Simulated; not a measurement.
# Monte Carlo simulation of the spins in Co

Cobalt (Co), hexagonal, space group P6₃/mmc (No. 194); a = 2.507 Å and c = 4.070 Å. Classical Heisenberg spins (512 of them), simulated by Monte Carlo with exchange couplings computed with PBEsol.

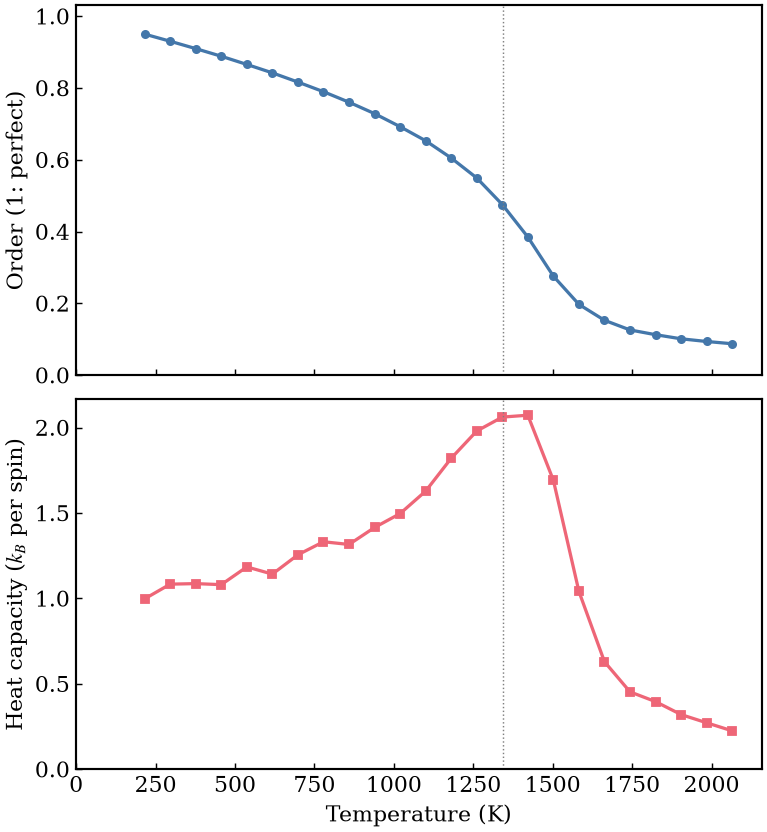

The heat capacity peaks near 1345 K, where the ferromagnetic order breaks down. Mean-field theory with the same couplings puts the transition at 1798 K, about 30 % higher, because it leaves out the fluctuations of neighbouring spins. The measured transition lies at 1388 K. Above the peak a little order remains because the simulated piece of crystal is finite, and the scatter of the points is statistical. Towards low temperature the heat capacity tends to one k_B per spin, not to zero: the spins are classical vectors.

Run time: 69 min on 4 threads of Arm Neoverse N1, shared host (SCF, exchange couplings and bands, from a saved state, PBEsol, spin-polarised, Co, 2 atoms, k-mesh 18×18×10, cutoff 420 eV). The earlier runs whose files it reads are not counted.
